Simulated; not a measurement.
# CH5F2NOSi: a spread of methods and bases

How do the results and run time of CH5F2NOSi respond when the settings are drawn wide?

The runs use an electronic-structure code, Gaussian basis; the settings change from run to run.

### 1 The molecule

The geometry comes from an earlier relaxation with PBE0-D4 in a triple-zeta def2 set; it is a stationary point, not always the lowest conformer.

SMILES `CO[Si](N)(F)F`, 11 atoms, charge 0, spin multiplicity 1.

Atoms are counted from 1 here; the program's logs count them from 0.

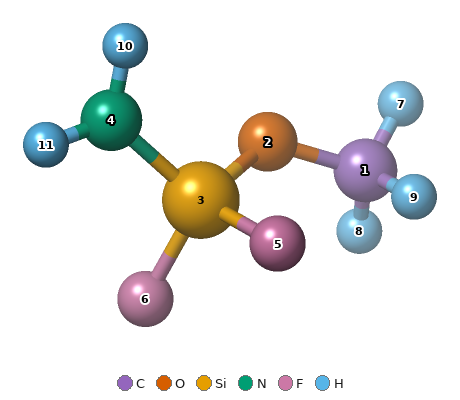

The geometry (carbon purple, oxygen orange, silicon amber, nitrogen teal, fluorine pink, hydrogen blue); atoms are numbered from 1 in the order of the file.

### 2 PBE0-DH/6-31G

The input, in.yaml:

```yaml
crystal:
  periodic: [false, false, false]
  atoms:
    - {symbol: C, position_ang: [0.018659, -0.659151, 1.808427]}
    - {symbol: O, position_ang: [0.230569, -0.683547, 0.411367]}
    - {symbol: Si, position_ang: [-0.318246, 0.389853, -0.656946]}
    - {symbol: N, position_ang: [0.573157, 0.250519, -2.067831]}
    - {symbol: F, position_ang: [-0.282362, 1.822051, 0.035996]}
    - {symbol: F, position_ang: [-1.847885, 0.189798, -1.021064]}
    - {symbol: H, position_ang: [0.781194, -1.282747, 2.276600]}
    - {symbol: H, position_ang: [-0.966399, -1.065195, 2.054129]}
    - {symbol: H, position_ang: [0.095605, 0.355481, 2.208650]}
    - {symbol: H, position_ang: [1.564901, 0.092983, -2.065763]}
    - {symbol: H, position_ang: [0.216208, 0.532957, -2.963063]}
basis:
  gaussian: {orbitals: 6-31G}
hamiltonian: {xc: {name: PBE0-DH}}
```

On the command line:

```
$ dft run in.yaml --threads 4 --pin off --events-out ev --progress --plain --max-ram 10444MiB
```

The log of the run:

```text
Functional definition: PBE0-DH
  name "PBE0-DH"
  cite "Brémond & Adamo, J. Chem. Phys. 135, 024106 (2011) doi:10.1063/1.3604569"
  cite "Perdew, Burke & Ernzerhof, Phys. Rev. Lett. 77, 3865 (1996) doi:10.1103/PhysRevLett.77.3865"
  parameter a = 1/2
  parameter c = 1/8
  exchange = (1 - a)*pbe_x + a*exact_x
  correlation = (1 - c)*pbe_c + c*(mp2_os + mp2_ss)
785 factors; integrals over basis functions are off by at most 2.5e-4 eV
mean field evaluation 1: about -17941.4091 eV, gradient 5.8e1 eV
mean field evaluation 2: about -17941.4019 eV, gradient 5.8e1 eV
mean field evaluation 4: about -17947.4155 eV, gradient 3.3e0 eV
mean field evaluation 8: about -17947.4325 eV, gradient 2.5e-1 eV
mean field evaluation 16: about -17947.4326 eV, gradient 1.3e-5 eV
mean field -17947.43262558 eV, -659.5559837832 hartree, gradient 1.5e-6 eV, S^2 0.000000; 0 other end points of the search recorded, 0 dependent functions left out
10 core orbitals not correlated: weight in the atoms' cores, before any rotation towards them, 1.000 or more for the frozen orbitals, at most 0.000 for the correlated occupied ones
reference -17947.43264192 eV, -659.5559843838 hartree; 19, 19 occupied and 39, 39 virtual orbitals, 785 factors
second order -20.81429338 eV of doubles, -0.00000000 eV of singles
Total energy: -17950.03442859 eV, -659.6515982805 hartree
```

Run time: 1.1 s. Hardware: 4 threads of Arm Neoverse V1, shared host.

### 3 r2SCANh/ANO-RCC-VTZP

Options: D3(BJ) with three-body dispersion.

Edit in.yaml of step 2 so:

```diff
@@ -15,3 +15,4 @@
 basis:
-  gaussian: {orbitals: 6-31G}
-hamiltonian: {xc: {name: PBE0-DH}}
+  gaussian: {orbitals: ANO-RCC-VTZP}
+hamiltonian: {xc: {name: r2SCANh}, dispersion: d3bjatm}
+output: {forces: true}
```

Launched as before.

The log of the run, shortened:

```text
Functional definition: r2SCANh
  name "r2SCANh"
  cite "Bursch, Neugebauer, Ehlert & Grimme, J. Chem. Phys. 156, 134105 (2022) doi:10.1063/5.0086040"
  cite "Furness, Kaplan, Ning, Perdew & Sun, J. Phys. Chem. Lett. 11, 8208 (2020) doi:10.1021/acs.jpclett.0c02405"
  cite "Furness, Kaplan, Ning, Perdew & Sun, J. Phys. Chem. Lett. 11, 9248 (2020) doi:10.1021/acs.jpclett.0c03077"
  parent r2scan
[...]
1726 factors; their error is unknown
[...]
mean field -17996.12011469 eV, -661.3452160065 hartree, gradient 7.1e-6 eV, S^2 0.000000; 0 other end points of the search recorded, 0 dependent functions left out
[...]
reference -17996.12013663 eV, -661.3452168129 hartree; 29, 29 occupied and 225, 225 virtual orbitals, 1726 factors
Total energy: -17996.17914087 eV, -661.3473851787 hartree
Relativity: scalar
Atom 0 at     0.018659    -0.659151     1.808427 Å, force    -0.037928     0.001877     0.261477 eV/Å
Atom 1 at     0.230569    -0.683547     0.411367 Å, force     0.052202    -0.045680    -0.112649 eV/Å
Atom 2 at    -0.318246     0.389853    -0.656946 Å, force     0.062098    -0.031430    -0.059541 eV/Å
Atom 3 at     0.573157     0.250519    -2.067831 Å, force     0.019609     0.008426    -0.034434 eV/Å
Atom 4 at    -0.282362     1.822051     0.035996 Å, force    -0.000579     0.061053     0.041705 eV/Å
Atom 5 at    -1.847885     0.189798    -1.021064 Å, force    -0.067202    -0.007572    -0.012930 eV/Å
Atom 6 at     0.781194    -1.282747     2.276600 Å, force    -0.075785     0.061509    -0.054563 eV/Å
Atom 7 at    -0.966399    -1.065195     2.054129 Å, force     0.084086     0.036045    -0.031329 eV/Å
Atom 8 at     0.095605     0.355481     2.208650 Å, force    -0.004163    -0.079085    -0.042906 eV/Å
Atom 9 at     1.564901     0.092983    -2.065763 Å, force    -0.086666     0.019323    -0.025484 eV/Å
Atom 10 at     0.216208     0.532957    -2.963063 Å, force     0.054329    -0.024467     0.070653 eV/Å
Dipole moment:     0.333701    -0.096325    -0.033809 e Å
```

Wall time 15 s (4 threads of Arm Neoverse V1, shared host); peak memory 1.1 GiB.

Largest force 0.264 eV/Å, dipole 1.68 D.

### 4 B97/cc-pVDZ

This run has charge +1, multiplicity 2, coordinates scaled by 1.12.

The input, in.yaml:

```yaml
crystal:
  periodic: [false, false, false]
  atoms:
    - {symbol: C, position_ang: [0.020898, -0.738249, 2.025438]}
    - {symbol: O, position_ang: [0.258237, -0.765573, 0.460731]}
    - {symbol: Si, position_ang: [-0.356436, 0.436635, -0.735780]}
    - {symbol: N, position_ang: [0.641936, 0.280582, -2.315971]}
    - {symbol: F, position_ang: [-0.316246, 2.040697, 0.040316]}
    - {symbol: F, position_ang: [-2.069631, 0.212573, -1.143592]}
    - {symbol: H, position_ang: [0.874938, -1.436677, 2.549792]}
    - {symbol: H, position_ang: [-1.082367, -1.193019, 2.300624]}
    - {symbol: H, position_ang: [0.107077, 0.398138, 2.473688]}
    - {symbol: H, position_ang: [1.752689, 0.104141, -2.313655]}
    - {symbol: H, position_ang: [0.242153, 0.596912, -3.318631]}
basis:
  gaussian: {orbitals: cc-pVDZ}
total_charge: 1
magnetization: {spin_polarized: true, initial_magnetization: 1}
hamiltonian: {xc: {name: B97}}
```

The command is unchanged.

The log of the run, shortened:

```text
Functional definition: B97
  name "B97"
  cite "Becke, J. Chem. Phys. 107, 8554 (1997) doi:10.1063/1.475007"
[...]
      + integral(e_c_pw_opposite_spin*poly(b97_u_opposite, cos0, cos1, cos2))
1056 factors; integrals over basis functions are off by at most 1.3e-3 eV
[...]
mean field -17955.12683158 eV, -659.8387406383 hartree, gradient 2.7e-5 eV, S^2 0.760707; 3 other end points of the search recorded, 0 dependent functions left out
reference -17955.12685528 eV, -659.8387415093 hartree; 29, 28 occupied and 84, 85 virtual orbitals, 1056 factors
Total energy: -17955.12685528 eV, -659.8387415093 hartree
```

Run time: 12 s. Hardware: 4 threads of Arm Neoverse V1, shared host; peak memory 0.44 GiB.

⟨S²⟩ 0.761.

### 5 PBE0-DH/6-31G

Set apart from the defaults: coordinates scaled by 1.05, the search for lower states set to light.

The input, in.yaml:

```yaml
crystal:
  periodic: [false, false, false]
  atoms:
    - {symbol: C, position_ang: [0.019592, -0.692109, 1.898849]}
    - {symbol: O, position_ang: [0.242097, -0.717725, 0.431935]}
    - {symbol: Si, position_ang: [-0.334159, 0.409345, -0.689794]}
    - {symbol: N, position_ang: [0.601815, 0.263045, -2.171223]}
    - {symbol: F, position_ang: [-0.296480, 1.913153, 0.037796]}
    - {symbol: F, position_ang: [-1.940279, 0.199287, -1.072118]}
    - {symbol: H, position_ang: [0.820254, -1.346884, 2.390430]}
    - {symbol: H, position_ang: [-1.014719, -1.118455, 2.156835]}
    - {symbol: H, position_ang: [0.100385, 0.373255, 2.319083]}
    - {symbol: H, position_ang: [1.643146, 0.097632, -2.169052]}
    - {symbol: H, position_ang: [0.227018, 0.559605, -3.111216]}
basis:
  gaussian: {orbitals: 6-31G}
hamiltonian: {xc: {name: PBE0-DH}}
scf: {lower_state_search: light}
output: {forces: true}
```

The command is unchanged.

The log of the run, shortened:

```text
Functional definition: PBE0-DH
  name "PBE0-DH"
  cite "Brémond & Adamo, J. Chem. Phys. 135, 024106 (2011) doi:10.1063/1.3604569"
  cite "Perdew, Burke & Ernzerhof, Phys. Rev. Lett. 77, 3865 (1996) doi:10.1103/PhysRevLett.77.3865"
[...]
785 factors; integrals over basis functions are off by at most 2.5e-4 eV
[...]
mean field -17947.30587131 eV, -659.5513256498 hartree, gradient 7.1e-6 eV, S^2 0.000000; 0 other end points of the search recorded, 0 dependent functions left out
10 core orbitals not correlated: weight in the atoms' cores, before any rotation towards them, 1.000 or more for the frozen orbitals, at most 0.000 for the correlated occupied ones
reference -17947.30588783 eV, -659.5513262567 hartree; 19, 19 occupied and 39, 39 virtual orbitals, 785 factors
second order -21.73253447 eV of doubles, -0.00000000 eV of singles
[...]
Atom 1 at     0.242097    -0.717725     0.431935 Å, force    -0.307248     0.396348     1.098835 eV/Å
Atom 2 at    -0.334159     0.409345    -0.689794 Å, force     1.103579    -0.682348    -1.038428 eV/Å
Atom 3 at     0.601815     0.263045    -2.171223 Å, force     0.656232     0.639899    -0.723393 eV/Å
Atom 4 at    -0.296480     1.913153     0.037796 Å, force    -0.050948     0.002869     0.066012 eV/Å
Atom 5 at    -1.940279     0.199287    -1.072118 Å, force    -0.064800     0.059995     0.000466 eV/Å
Atom 6 at     0.820254    -1.346884     2.390430 Å, force    -1.208180     1.007939    -0.993736 eV/Å
Atom 7 at    -1.014719    -1.118455     2.156835 Å, force     1.564961     0.646230    -0.542838 eV/Å
Atom 8 at     0.100385     0.373255     2.319083 Å, force    -0.105916    -1.565961    -0.754552 eV/Å
Atom 9 at     1.643146     0.097632    -2.169052 Å, force    -2.133441     0.198401     0.121802 eV/Å
Atom 10 at     0.227018     0.559605    -3.111216 Å, force     0.635734    -0.656694     1.917463 eV/Å
Dipole moment:     0.432235    -0.079317     0.015505 e Å
```

Run time: 2.2 s. Hardware: 4 threads of Arm Neoverse V1, shared host.

Largest force 2.146 eV/Å, dipole 2.11 D.

### 6 PBE-QIDH/6-31G*

This run has atoms shaken by 0.08 Å.

The input, in.yaml:

```yaml
crystal:
  periodic: [false, false, false]
  atoms:
    - {symbol: C, position_ang: [-0.001915, -0.688489, 1.935207]}
    - {symbol: O, position_ang: [0.177017, -0.724815, 0.374576]}
    - {symbol: Si, position_ang: [-0.291069, 0.413780, -0.693974]}
    - {symbol: N, position_ang: [0.548591, 0.204015, -1.955850]}
    - {symbol: F, position_ang: [-0.362000, 1.810345, -0.067155]}
    - {symbol: F, position_ang: [-1.896116, 0.072917, -0.938904]}
    - {symbol: H, position_ang: [0.875900, -1.275658, 2.267766]}
    - {symbol: H, position_ang: [-0.926684, -1.091923, 2.095847]}
    - {symbol: H, position_ang: [0.088219, 0.356587, 2.135501]}
    - {symbol: H, position_ang: [1.488972, 0.048949, -1.978023]}
    - {symbol: H, position_ang: [0.398893, 0.458963, -2.914472]}
basis:
  gaussian: {orbitals: "6-31G*"}
hamiltonian: {xc: {name: PBE-QIDH}}
```

The command is unchanged.

The log of the run, shortened:

```text
Functional definition: PBE-QIDH
  name "PBE-QIDH"
  cite "Brémond, Sancho-García, Pérez-Jiménez & Adamo, J. Chem. Phys. 141, 031101 (2014) doi:10.1063/1.4890314"
  cite "Perdew, Burke & Ernzerhof, Phys. Rev. Lett. 77, 3865 (1996) doi:10.1103/PhysRevLett.77.3865"
[...]
981 factors; integrals over basis functions are off by at most 8.1e-4 eV
[...]
mean field -17940.87588389 eV, -659.3150279706 hartree, gradient 1.5e-6 eV, S^2 0.000000; 0 other end points of the search recorded, 0 dependent functions left out
10 core orbitals not correlated: weight in the atoms' cores, before any rotation towards them, 1.000 or more for the frozen orbitals, at most 0.000 for the correlated occupied ones
reference -17940.87589386 eV, -659.3150283369 hartree; 19, 19 occupied and 75, 75 virtual orbitals, 981 factors
second order -27.36079293 eV of doubles, -0.00000000 eV of singles
Total energy: -17949.99615817 eV, -659.6501918684 hartree
```

Wall time 1.6 s (4 threads of Arm Neoverse V1, shared host).

(Part 1 of 2 ends here.)
